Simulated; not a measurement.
# Hf: electron–phonon coupling and the meshes behind it

Hf in the cubic space group Fm3̄m, a = 4.416 Å. Computed with PBEsol. λ is the coupling constant of electrons and phonons, and the mesh of the coupling is the one on which the scattering of electrons was summed.

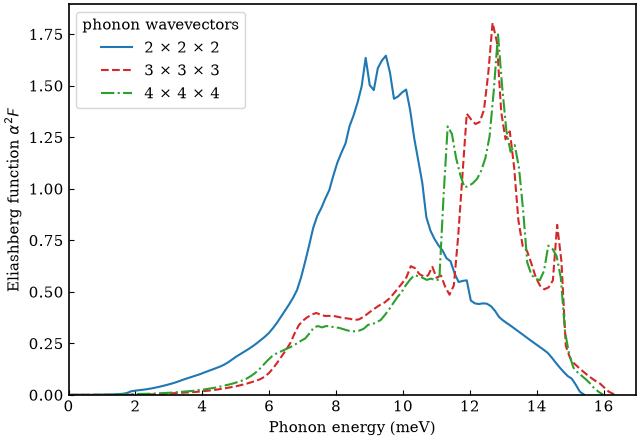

| phonon wavevectors | k-points | mesh of the coupling | λ | resistivity at 300 K (μΩ cm) |
| --- | --- | --- | --- | --- |
| 2 × 2 × 2 | 6 × 6 × 6 | 12 × 12 × 12 | 1.683 | 39.5 |
| 3 × 3 × 3 | 9 × 9 × 9 | 12 × 12 × 12 | 1.103 | 27.0 |
| 4 × 4 × 4 | 16 × 16 × 16 | 20 × 20 × 20 | 1.101 | 27.5 |

From the coarsest to the finest set of meshes λ goes from 1.683 to 1.101; the last step changes it by 0.2 %. The table tells which of the meshes change from run to run. Halving the mesh of the coupling within the last run changes λ by 8 %, so it is settled no better than that. How far the last value still is from that of endlessly fine meshes can't be read off these runs.

Spin–orbit coupling is left out; with Hf in the crystal it can change these values noticeably.

This is not the usual form of Hf, which has the space group P6₃/mmc.

What the underlying runs cost (DFPT phonons and electron-phonon coupling, PBEsol, Hf, 1 atom, cutoff 420 eV), all on 4 threads of Arm Neoverse V1, shared host:

| k-mesh | q-mesh | dense mesh | wall time |
| --- | --- | --- | --- |
| 6×6×6 | 2×2×2 | 12×12×12 | 18 s |
| 9×9×9 | 3×3×3 | 12×12×12 | 48 s |
| 16×16×16 | 4×4×4 | 20×20×20 | 6.5 min |
